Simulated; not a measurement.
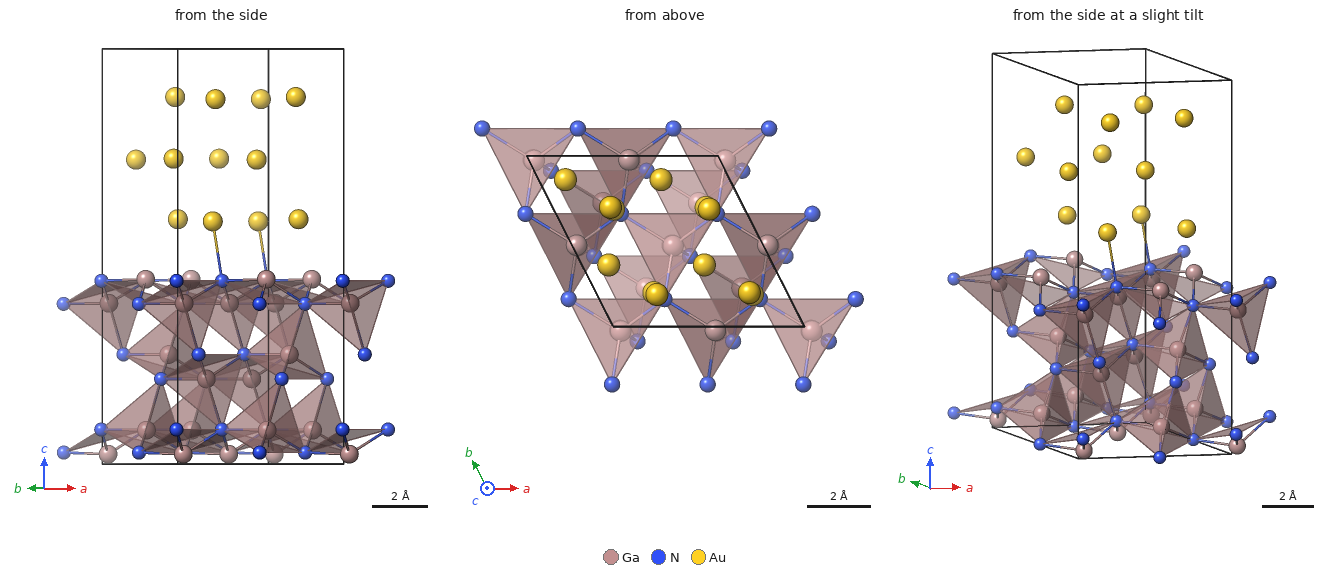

A polyhedral picture of a periodic stack of two materials, seen from the side, from above and from the side at a slight tilt; the box is the simulation cell in a reduced setting, and 1×1 cells are drawn in the plane (a layer on the cell's face shows at both ends).

Q: Which crystals and which planes make up the interface?

A: GaN (1 0 0) (P6_3mc, 24 atoms) and Au (1 1 1) (Fm-3m, 12 atoms).

Q: Give the in-plane cell and the period of the stack.

A: The in-plane vectors are 6.15 and 6.15 Å long, those of GaN, to which Au is strained; the stack repeats after 15.4 Å.

The atoms and the stacking vector were relaxed with the program, DFT PBE, scalar-relativistic, plane waves, PAW, the in-plane cell held. The two parents, named as they started, are listed structures, not always the stable forms, and thin layers can change their stacking on relaxation.

The PBE cell relaxation behind this (36 atoms in its input) took 30 min of wall time on 4 threads of AMD EPYC 9R45 (Zen 5), with a peak memory of 5 GiB. The host was shared, and the program was a development build.
